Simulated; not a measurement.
# I on the F site in MgF₂: how the atoms around it move

I on the F site in MgF₂, a crystal with space group P4₂/mnm: charge state +1, in a supercell of 72 atoms whose total spin moment was set to 1 μB. The atoms were relaxed with PBEsol.

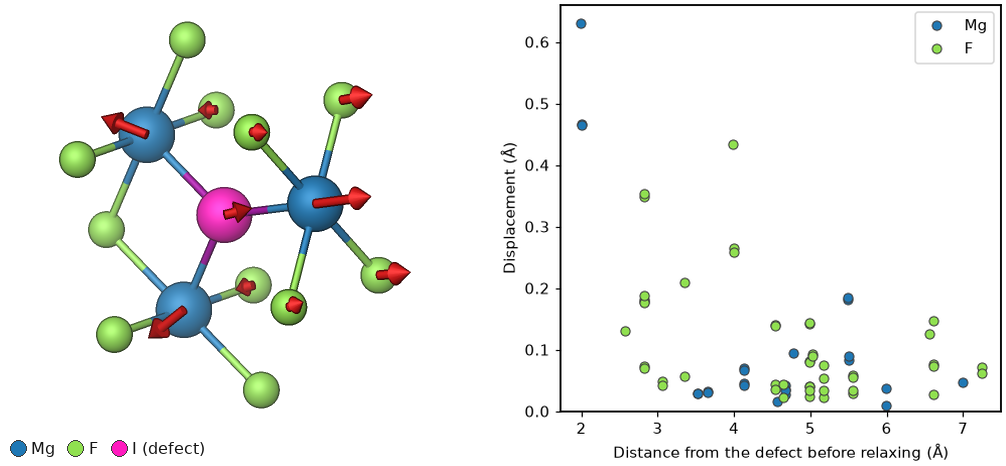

Left: the surroundings of the defect before relaxing, with arrows 2 times as long as the displacements. Right: how far each other atom moves.

The nearest neighbours of the I atom are three Mg. Their distance from it grows from 2.00 to 2.53 Å on average. They don't all do so alike: afterwards they lie between 2.47 and 2.56 Å away. I itself leaves the site's centre by 0.25 Å. The largest displacement of another atom is 0.63 Å; beyond 4.6 Å, half the shortest distance between a defect and its periodic image, no atom moves by more than 0.19 Å.

The run (relaxation of atoms, PBEsol, spin-polarised, Mg24IF47, 72 atoms, charge +1, k-mesh 1×1×1, cutoff 420 eV) took 5.8 min on 4 threads of Arm Neoverse V2, shared host.
